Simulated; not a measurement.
# C on a Ti(110) slab cut from the Im-3m phase: a line through an energy map

One line of a two-coordinate grid on C on a Ti(110) slab cut from the Im-3m phase (3 atoms of substrate and one adsorbate in a 1 × 1 cell): position of C4 along the second surface vector, from above Ti3 is varied, at position of C4 along the first surface vector, from above Ti3 = 0.167.

Method: DFT PBEsol, scalar-relativistic, plane waves, PAW.

1 further run of the same task is left out (set aside as unsound or not needed). Runs told in other sessions of the task aren't counted.

### Step 1. The system as given

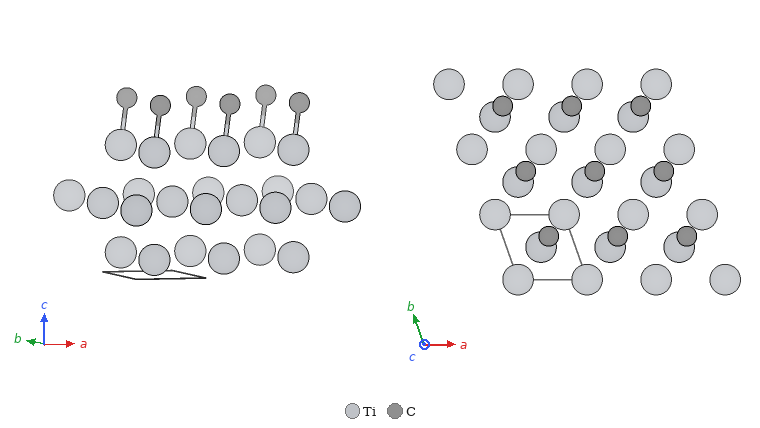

The starting structure, seen from the side (left, normal up) and from above (right) (titanium light grey, carbon grey; 3×3 surface cells (two deep in side views), with atoms on the cell's edges repeated; the outline under the slab is one cell, and the vacuum is left out).

Coordinates:

```
CELL_PARAMETERS angstrom
2.77979 0.00000 0.00000
-0.92660 2.62081 0.00000
0.00000 0.00000 19.77566
ATOMIC_POSITIONS crystal
Ti 0.50000 0.50000 0.20227
Ti 0.00000 0.00000 0.31066
Ti 0.50000 0.50000 0.41848
C 0.66667 0.66667 0.51019
```

This is the geometry of the first run shown, built on a cell relaxed beforehand with the same method.

### Step 2. Plan of the line

Atoms count from 1 in the order of the input.

C is moved over the surface cell; relaxed at each place: the height of the adsorbate's atoms; substrate rigid; the origin of the map has the adsorbate above Ti3.

The axes are (1) position of C4 along the first surface vector, from above Ti3: 6 values from 0.000 to 0.833, periodic; (2) position of C4 along the second surface vector, from above Ti3: 6 values from 0.000 to 0.833, periodic.

Relaxed at each point: the height of the adsorbate's atoms; substrate rigid. Points are written as (first, second).

The two vectors of the plane (Å): (2.780, 0.000, 0.000); (-0.927, 2.621, 0.000).

### Step 3. Grid point (1/6, 1/6) of the map's two axes

Input file input.yaml:

```yaml
crystal:
  lattice:
    - [2.7797925781, 0.0, 0.0]
    - [-0.926597526, 2.6208135764, 0.0]
    - [0.0, 0.0, 19.7756614792]
  atoms:
    - { symbol: Ti, position: [0.5, 0.5, 0.2022688346] }
    - { symbol: Ti, position: [0.0, 0.0, 0.3106574497] }
    - { symbol: Ti, position: [0.5, 0.5, 0.4184771006] }
    - { symbol: C, position: [0.6666666667, 0.6666666667, 0.5101901497] }
basis:
  ecutwfc: 420
kpoints:
  mp_grid: { grid: [10, 10, 1] }
hamiltonian:
  xc: pbesol
  pseudopotentials: { kind: paw, paw: { folder: soft_1 } }
scf:
  occupations: { method: gaussian, width: 0.1 }
output:
  forces: true
  eigenvalues: true
  write_density: true
  write_potential: true
  elf: true
  volumetric_format: npy
relax:
  adjacent_minimum: "off"
  f_tol: 0.025
  max_steps: 16
  constraints: [{ sites: [0, 1, 2] }, { sites: [3], fix: xy }]
efield:
  axis: 3
  dipole_correction: true
  ramp_width: 0.04
```

Started as:

```bash
> dft run input.yaml --threads 1 --pin off --max-ram 3072MiB --backend cpu --events-out ev --progress --plain --runs-dir out
```

Output (excerpt; [...] marks lines left out):

```text
Warning: <dir> the record states the generating functional pbe (its physics header spells it `PBE`), which answers neither for hamiltonian.xc's functional nor for the pbesol family's — results may be inconsistent (PPs are generated against a specific XC)
[...]
Warning: RAYON_NUM_THREADS=1 ignored (pool sized by the plan → 1); use --threads N
[...]
Pseudopotentials: kind: paw
Pseudopotential: Ti, paw, valence charge 12, recommended cutoff 420 eV (normal), <dir>
Pseudopotential: C, paw, valence charge 4, recommended cutoff 420 eV (normal), <dir>
Functional definition: PBEsol
[...]
Crystal: 4 atoms, lattice volume = 144.072 Å³
Basis set: ecut = 420 eV, 2869 PW (Γ), exchange–correlation on 40×40×270 points (8 copies of the dense FFT grid, shifted against one another)
Bands: 24, of which v1, the nominal top of the filled ones, is band 20 counted from 1 (19 counted from 0)
Symmetry: 2 space group operations
Space group: Cm (ITA 8), of the structure as read, at distance tolerance 5.2e-5 Å
k-points: 31 of 100 (time reversal used)
[...]
SCF iter   1: F=—  HF=-7665.896900 eV  |F-HF|=—  |Δ(HF+E_count)|=         —  Δρ=6.57e-2  dr2=5.72e1  ethr=3.10e-3  p=-0.000 e·Å  D=-4.99e-7 V/Å  ΔV_dip=0.00 eV  dr2_dipole=1.17e0  V_vac-E_F(+/−)=8.85/8.85 eV  ⟨swp⟩=8.6  Hψ=4191  notcnv=0
[...]
relax step   1: F+E_penalty+E_count = -7662.27085704 eV  Δ(F+E_penalty+E_count) = +0.000e0 eV  max|allowed force component| = 1.469e-2 eV/Å  Δτ_max = 0.0000 Å  (11 SCF iters, dr2 threshold 1.56e-5 eV, accepted)
[...]
relax step   2: F+E_penalty+E_count = -7662.27086592 eV  Δ(F+E_penalty+E_count) = -8.879e-6 eV  max|allowed force component| = 1.590e-2 eV/Å  Δτ_max = 0.0000 Å  (4 SCF iters, accepted)
WARN: The output density's exchange-correlation potential varies sharply where the density is thin. Do not read a vacuum level from v_tot or v_xc, or from such a field of the output density. On a cell that repeats whose density bears no net charge and no dipole along the vacuum's axis use [...]
SCF converged after 4 iterations
Free energy (F): -7662.270866 eV
[...]
E sigma→0 (E₀):  -7662.249847 eV
Entropy (-TS):   -0.042037 eV (-10.509 meV/atom)
Fermi energy:    1.706918 eV
Dipole field:    D = -0.126236 V/Å  (p = -0.100508 e·Å, saw-weighted, corrected)
Work function:   Φ+ = 6.9777 eV   Φ− = 4.4812 eV
Levels:          The Fermi level and band energies are counted from a zero that moves with the ramp; work functions are not
[...]
--- Forces (eV/Å), atoms counted from 1 ---
  atom   1  Ti    -0.06322577    -0.08941475    -0.00334981
  atom   2  Ti     0.28286055     0.40002523    -0.30708043
  atom   3  Ti    -0.88060959    -1.24537002     0.29458167
  atom   4  C      0.66096058     0.93473942     0.01590443
[...]
--- Band table (eV; the first three rows and the last of 31) ---
  k-point 0: bands = ["-54.5962", "-54.2340", "-54.0191", "-31.1632", "-30.7269", "-30.7159", "-30.5678", "-30.3911", "-30.2474", "-30.2129", "-30.1557", "-30.0810", "-8.2521", "-3.5606", "-1.9312", "-0.9430", "0.6946", "1.2867", "1.6767", "1.8815", "2.6699", "2.6903", "2.8669", "3.1665"]
[...]
--- Relaxed structure (2 steps of the walk, 2 accepted, 0 SCFs on fresh bases) ---
  F+E_penalty+E_count = -7662.27086592 eV   max|allowed force component| = 1.590e-2 eV/Å
  atoms:
    - { symbol: Ti, position: [0.4999999999999999, 0.49999999999999994, 0.20226883459999997] }
    - { symbol: Ti, position: [0.0, 0.0, 0.3106574496999999] }
    - { symbol: Ti, position: [0.4999999999999999, 0.49999999999999994, 0.41847710059999993] }
    - { symbol: C, position: [0.6666666666999999, 0.6666666666999999, 0.5101901497] }
```

Run time: 25 s. Hardware: 1 thread of Intel Xeon Platinum 8259CL at 2.50GHz (Skylake/Cascade Lake), shared host; peak memory 0.46 GiB.

Step by step:

```csv
step,E - E(step 1) (eV/cell),largest force component (eV/Å)
1,0.0000,0.0147
2,0.0000,0.0159
```

Step 1 is the start.

The cell repeats along c, and a dipole correction in the vacuum removes the field between the copies.

Atoms 1, 2, 3, counted from 1, stay fixed.

This gives work function 6.98 eV (top face), 4.48 eV (bottom face); dipole along +c -0.101 e·Å per cell.

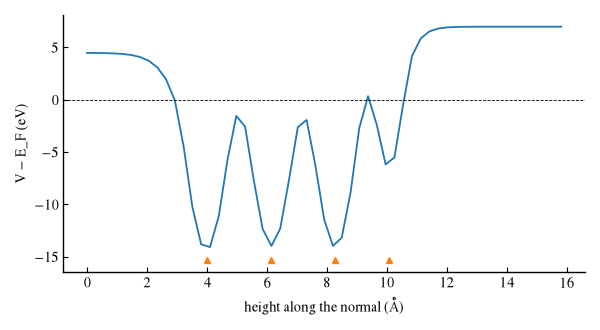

Plane-averaged electrostatic potential energy of an electron across the slab, counted from the Fermi level; triangles mark the atomic planes. The flat parts are the vacuum levels.

Axes a, b and c in the maps are those of this run's conventional cell (a, b, c = 3.210, 4.539, 19.776 Å).

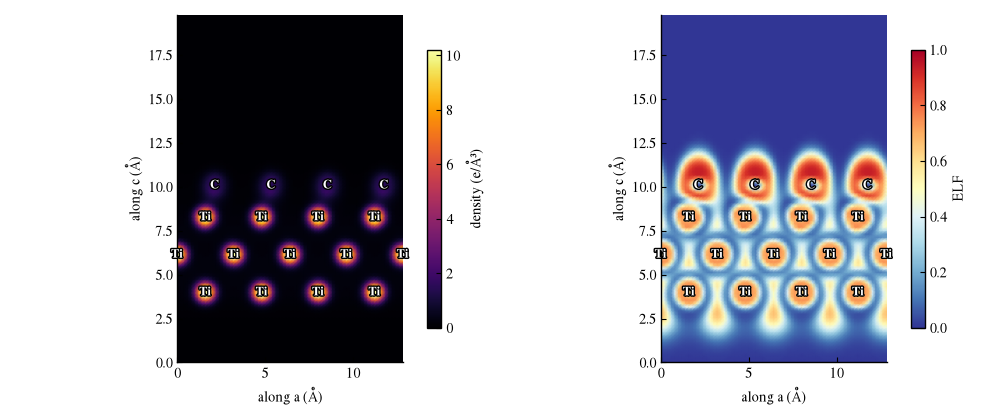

Density (left) and ELF (right) in a lattice plane of the grid's cell (edges 3.21 and 19.78 Å, at 0.000 of the third edge), which holds Ti and C. Only atoms in the plane are labelled; the density scale stops at 10.21 e/Å³. Both are smooth fields of the valence electrons: close to the nuclei they are not physical.

Outside the cores ELF peaks at 0.93 beside C, off the lines to its neighbours, 0.8 Å from C; 0.87 in the shell around C, 0.6 Å from C; 0.67 outside the outer layer, 2.0 Å from Ti.

### Step 4. Grid point (1/6, 2/6) of the map's two axes

input.yaml: that of step 3 with these lines changed.

```diff
@@ -9,3 +9,3 @@
     - { symbol: Ti, position: [0.5, 0.5, 0.4184771006] }
-    - { symbol: C, position: [0.6666666667, 0.6666666667, 0.5101901497] }
+    - { symbol: C, position: [0.6666666667, 0.8333333333, 0.5044413553] }
 basis:
@@ -22,6 +22,2 @@
   eigenvalues: true
-  write_density: true
-  write_potential: true
-  elf: true
-  volumetric_format: npy
 relax:
```

Started as:

```bash
> dft run input.yaml --threads 1 --pin off --max-ram 3072MiB --backend cpu --events-out ev --progress --plain --runs-dir out
```

Output (excerpt; [...] marks lines left out):

```text
Warning: <dir> the record states the generating functional pbe (its physics header spells it `PBE`), which answers neither for hamiltonian.xc's functional nor for the pbesol family's — results may be inconsistent (PPs are generated against a specific XC)
[...]
Warning: RAYON_NUM_THREADS=1 ignored (pool sized by the plan → 1); use --threads N
[...]
[... 4 set-up lines as earlier in the session ...]
[...]
Crystal: 4 atoms, lattice volume = 144.072 Å³
Basis set: ecut = 420 eV, 2869 PW (Γ), exchange–correlation on 40×40×270 points (8 copies of the dense FFT grid, shifted against one another)
Bands: 24, of which v1, the nominal top of the filled ones, is band 20 counted from 1 (19 counted from 0)
Symmetry: 1 space group operations
Space group: P1 (ITA 1), of the structure as read, at distance tolerance 5.2e-5 Å
k-points: 52 of 100 (time reversal used)
[...]
E sigma→0 (E₀):  -7662.832200 eV
Entropy (-TS):   -0.035708 eV (-8.927 meV/atom)
Fermi energy:    1.704508 eV
Dipole field:    D = -0.120321 V/Å  (p = -0.095799 e·Å, saw-weighted, corrected)
Work function:   Φ+ = 6.8533 eV   Φ− = 4.4738 eV
Levels:          The Fermi level and band energies are counted from a zero that moves with the ramp; work functions are not
[...]
--- Forces (eV/Å), atoms counted from 1 ---
  atom   1  Ti    -0.07831966    -0.07204593     0.04478698
  atom   2  Ti     0.26286624     0.48645538    -0.59710819
  atom   3  Ti    -0.54051253    -2.45149882     0.54596342
  atom   4  C      0.35595923     2.03707571     0.00630096
[...]
--- Band table (eV; the first three rows and the last of 52) ---
[... band rows left out ...]
[...]
--- Relaxed structure (5 steps of the walk, 5 accepted, 0 SCFs on fresh bases) ---
  F+E_penalty+E_count = -7662.85005426 eV   max|allowed force component| = 6.301e-3 eV/Å
  atoms:
    - { symbol: Ti, position: [0.4999999999999999, 0.49999999999999994, 0.20226883459999997] }
    - { symbol: Ti, position: [0.0, 0.0, 0.3106574496999999] }
    - { symbol: Ti, position: [0.4999999999999999, 0.49999999999999994, 0.41847710059999993] }
    - { symbol: C, position: [0.6666666667, 0.8333333332999999, 0.49845834558524216] }
```

It took 79 s on 1 thread of Intel Xeon Platinum 8259CL at 2.50GHz (Skylake/Cascade Lake), shared host; peak memory 0.53 GiB.

The steps of the relaxation:

```
step  E - E(step 1) (eV/cell)  largest force component (eV/Å)
   1                   0.0000                          1.1225
   2                  -0.0455                          0.7292
   3                  -0.0703                          0.1854
   4                  -0.0717                          0.0073
   5                  -0.0717                          0.0063
```

Step 1 is the start.

From the log: work function 6.85 eV (top face), 4.47 eV (bottom face); dipole along +c -0.096 e·Å per cell.

### Step 5. Changing settings: xc_grid 2, occupations.method tetrahedron, ecutwfc left out, width left out

Input file input.yaml:

```yaml
crystal:
  lattice:
    - [2.7797925781, 0.0, 0.0]
    - [-0.926597526, 2.6208135764, 0.0]
    - [0.0, 0.0, 19.7756614792]
  atoms:
    - { symbol: Ti, position: [0.5, 0.5, 0.2022688346] }
    - { symbol: Ti, position: [0.0, 0.0, 0.3106574497] }
    - { symbol: Ti, position: [0.5, 0.5, 0.4184771006] }
    - { symbol: C, position: [0.6666666667, 0.8333333333, 0.4984583456] }
basis:
  xc_grid: 2
kpoints:
  mp_grid: { grid: [10, 10, 1] }
hamiltonian:
  xc: pbesol
  pseudopotentials: { kind: paw, paw: { folder: soft_1 } }
scf:
  occupations: { method: tetrahedron }
output:
  forces: true
  eigenvalues: true
efield:
  axis: 3
  dipole_correction: true
  ramp_width: 0.04
```

Started as:

```bash
> dft run input.yaml --threads 1 --pin off --max-ram 3072MiB --backend cpu --events-out ev --progress --plain --runs-dir out
```

Output (excerpt; [...] marks lines left out):

```text
Warning: output.forces, output.stress, relax.cell or npt_langevin: where a Kohn–Sham band that disperses or a degenerate level is filled in part under the method tetrahedron, the forces or the stress that this run publishes need not agree with its energy (scf.occupations.method in the [...]
Warning: <dir> the record states the generating functional pbe (its physics header spells it `PBE`), which answers neither for hamiltonian.xc's functional nor for the pbesol family's — results may be inconsistent (PPs are generated against a specific XC)
[...]
Warning: RAYON_NUM_THREADS=1 ignored (pool sized by the plan → 1); use --threads N
[...]
[... 4 set-up lines as earlier in the session ...]
[...]
Crystal: 4 atoms, lattice volume = 144.072 Å³
Basis set: ecut = 420 eV, 2869 PW (Γ), exchange–correlation on 40×40×270 points (8 copies of the dense FFT grid, shifted against one another)
Bands: 24, of which v1, the nominal top of the filled ones, is band 20 counted from 1 (19 counted from 0)
[...]
SCF converged after 18 iterations
Stability not checked: this state was not tested for a lower state beside it, because cold or Methfessel-Paxton smearing, or corrected tetrahedra, fill the levels in a way that the test cannot read (fill_not_monotonic; see scf.lower_state_search)
an eigenvalue changed by more than its tolerance at an iteration that met the thresholds in force, so the SCF went on 2 times: the last check found none over its tolerance
Free energy (F): -7662.832496 eV
[...]
E sigma→0 (E₀):  -7662.832496 eV
Fermi energy:    1.696222 eV
Dipole field:    D = -0.117071 V/Å  (p = -0.093211 e·Å, saw-weighted, corrected)
Work function:   Φ+ = 6.8519 eV   Φ− = 4.5367 eV
Levels:          The Fermi level and band energies are counted from a zero that moves with the ramp; work functions are not
[...]
--- Forces (eV/Å), atoms counted from 1 ---
  atom   1  Ti    -0.08059279    -0.08125934     0.07330573
  atom   2  Ti     0.25726823     0.49101538    -0.62987289
  atom   3  Ti    -0.52449921    -2.42570785     0.57685547
  atom   4  C      0.34782179     2.01594518    -0.02031365
[...]
--- Band table (eV; the first three rows and the last of 52) ---
[... band rows left out ...]
[...]
```

Run time: 31 s. Hardware: 1 thread of Intel Xeon Platinum 8259CL at 2.50GHz (Skylake/Cascade Lake), shared host; peak memory 0.47 GiB.

```csv
run,ending,energy change,gap (eV),force (eV/Å),cycles,time
step 4,converged,0,0.00,2.57,-,79 s
variant,converged,-0.1 meV/atom (σ→0),0.00,2.55,18,31 s
```

Changing the smearing moves the energy by -0.1 meV/atom (σ→0 values), and the largest force goes from 2.57 to 2.55 eV/Å.

### Step 6. Point (1/6, 3/6) of the map's two axes

input.yaml: that of step 4 with these lines changed.

```diff
@@ -9,3 +9,3 @@
     - { symbol: Ti, position: [0.5, 0.5, 0.4184771006] }
-    - { symbol: C, position: [0.6666666667, 0.8333333333, 0.5044413553] }
+    - { symbol: C, position: [0.6666666667, 1.0, 0.4933165694] }
 basis:
```

Started as:

```bash
> dft run input.yaml --threads 1 --pin off --max-ram 3072MiB --backend cpu --events-out ev --progress --plain --runs-dir out
```

Output (excerpt; [...] marks lines left out):

```text
Warning: <dir> the record states the generating functional pbe (its physics header spells it `PBE`), which answers neither for hamiltonian.xc's functional nor for the pbesol family's — results may be inconsistent (PPs are generated against a specific XC)
[...]
Warning: RAYON_NUM_THREADS=1 ignored (pool sized by the plan → 1); use --threads N
[...]
[... 4 set-up lines as earlier in the session ...]
[...]
Crystal: 4 atoms, lattice volume = 144.072 Å³
Basis set: ecut = 420 eV, 2869 PW (Γ), exchange–correlation on 40×40×270 points (8 copies of the dense FFT grid, shifted against one another)
Bands: 24, of which v1, the nominal top of the filled ones, is band 20 counted from 1 (19 counted from 0)
[... 2 set-up lines as earlier in the session ...]
k-points: 52 of 100 (time reversal used)
[...]
Entropy (-TS):   -0.036641 eV (-9.160 meV/atom)
Fermi energy:    1.778479 eV
Dipole field:    D = -0.100246 V/Å  (p = -0.079815 e·Å, saw-weighted, corrected)
Work function:   Φ+ = 6.4483 eV   Φ− = 4.4658 eV
Levels:          The Fermi level and band energies are counted from a zero that moves with the ramp; work functions are not
[...]
--- Forces (eV/Å), atoms counted from 1 ---
  atom   1  Ti    -0.02917392    -0.01827319     0.19491223
  atom   2  Ti     0.21122617     0.35525028    -1.03627281
  atom   3  Ti    -0.80757214    -2.33891686     0.84517775
  atom   4  C      0.62551930     2.00194274    -0.00386428
[...]
--- Band table (eV; the first three rows and the last of 52) ---
[... band rows left out ...]
[...]
--- Relaxed structure (5 steps of the walk, 5 accepted, 0 SCFs on fresh bases) ---
  F+E_penalty+E_count = -7663.75363062 eV   max|allowed force component| = 3.864e-3 eV/Å
  atoms:
    - { symbol: Ti, position: [0.4999999999999999, 0.49999999999999994, 0.20226883459999997] }
    - { symbol: Ti, position: [0.0, 0.0, 0.3106574496999999] }
    - { symbol: Ti, position: [0.4999999999999999, 0.49999999999999994, 0.41847710059999993] }
    - { symbol: C, position: [0.6666666666999999, 0.9999999999999999, 0.4805063904276843] }
```

Wall time 89 s (1 thread of Intel Xeon Platinum 8259CL at 2.50GHz (Skylake/Cascade Lake), shared host); peak memory 0.54 GiB.

The steps of the relaxation:

```csv
step,E - E(step 1) (eV/cell),largest force component (eV/Å)
1,0.0000,1.6860
2,-0.1310,1.1825
3,-0.2320,0.3074
4,-0.2357,0.0851
5,-0.2361,0.0039
```

Step 1 is the start.

This gives work function 6.45 eV (top face), 4.47 eV (bottom face); dipole along +c -0.080 e·Å per cell.

### Step 7. Changing settings: chi_scale 0.0, ecutwfc left out

input.yaml: that of step 6 with these lines changed.

```diff
@@ -9,5 +9,3 @@
     - { symbol: Ti, position: [0.5, 0.5, 0.4184771006] }
-    - { symbol: C, position: [0.6666666667, 1.0, 0.4933165694] }
-basis:
-  ecutwfc: 420
+    - { symbol: C, position: [0.6666666667, 1.0, 0.4805063904] }
 kpoints:
@@ -19,2 +17,3 @@
   occupations: { method: gaussian, width: 0.1 }
+  initial_density: { chi_scale: 0.0 }
 output:
@@ -22,7 +21,2 @@
   eigenvalues: true
-relax:
-  adjacent_minimum: "off"
-  f_tol: 0.025
-  max_steps: 16
-  constraints: [{ sites: [0, 1, 2] }, { sites: [3], fix: xy }]
 efield:
```

Started as:

```bash
> dft run input.yaml --threads 1 --pin off --max-ram 3072MiB --backend cpu --events-out ev --progress --plain --runs-dir out
```

Output (excerpt; [...] marks lines left out):

```text
Warning: <dir> the record states the generating functional pbe (its physics header spells it `PBE`), which answers neither for hamiltonian.xc's functional nor for the pbesol family's — results may be inconsistent (PPs are generated against a specific XC)
[...]
Warning: RAYON_NUM_THREADS=1 ignored (pool sized by the plan → 1); use --threads N
[...]
[... 4 set-up lines as earlier in the session ...]
[...]
Crystal: 4 atoms, lattice volume = 144.072 Å³
Basis set: ecut = 420 eV, 2869 PW (Γ), exchange–correlation on 40×40×270 points (8 copies of the dense FFT grid, shifted against one another)
Bands: 24, of which v1, the nominal top of the filled ones, is band 20 counted from 1 (19 counted from 0)
[... 2 set-up lines as earlier in the session ...]
k-points: 52 of 100 (time reversal used)
[...]
SCF iter  16: F=-7663.753631 eV  HF=-7663.753631 eV  |F-HF|=3.10e-8  |Δ(HF+E_count)|=   2.86e-7  Δρ=4.31e-6  dr2=3.07e-8  ethr=2.50e-10  p=-0.080 e·Å  D=-1.00e-1 V/Å  ΔV_dip=1.98 eV  dr2_dipole=4.20e-10  V_vac-E_F(+/−)=6.45/4.47 eV  ⟨swp⟩=10.7  Hψ=9032  notcnv=0
[...]
SCF converged after 16 iterations
Free energy (F): -7663.753631 eV
[...]
E sigma→0 (E₀):  -7663.735311 eV
Entropy (-TS):   -0.036640 eV (-9.160 meV/atom)
Fermi energy:    1.791269 eV
Dipole field:    D = -0.100240 V/Å  (p = -0.079810 e·Å, saw-weighted, corrected)
Work function:   Φ+ = 6.4480 eV   Φ− = 4.4657 eV
Levels:          The Fermi level and band energies are counted from a zero that moves with the ramp; work functions are not
[...]
--- Forces (eV/Å), atoms counted from 1 ---
  atom   1  Ti    -0.02917451    -0.01827285     0.19499316
  atom   2  Ti     0.21122386     0.35524910    -1.03629457
  atom   3  Ti    -0.80757340    -2.33892307     0.84510182
  atom   4  C      0.62551754     2.00194967    -0.00381826
[...]
--- Band table (eV; the first three rows and the last of 52) ---
[... band rows left out ...]
[...]
```

Wall time 28 s (1 thread of Intel Xeon Platinum 8259CL at 2.50GHz (Skylake/Cascade Lake), shared host); peak memory 0.44 GiB.

```csv
run,ending,energy change,gap (eV),force (eV/Å),cycles,time
step 6,converged,0,0.00,2.61,-,89 s
variant,converged,0.0 meV/atom,0.00,2.61,16,28 s
```

With the changed start the energy agrees within 0.5 meV/atom.

[end of part 1 of 2]
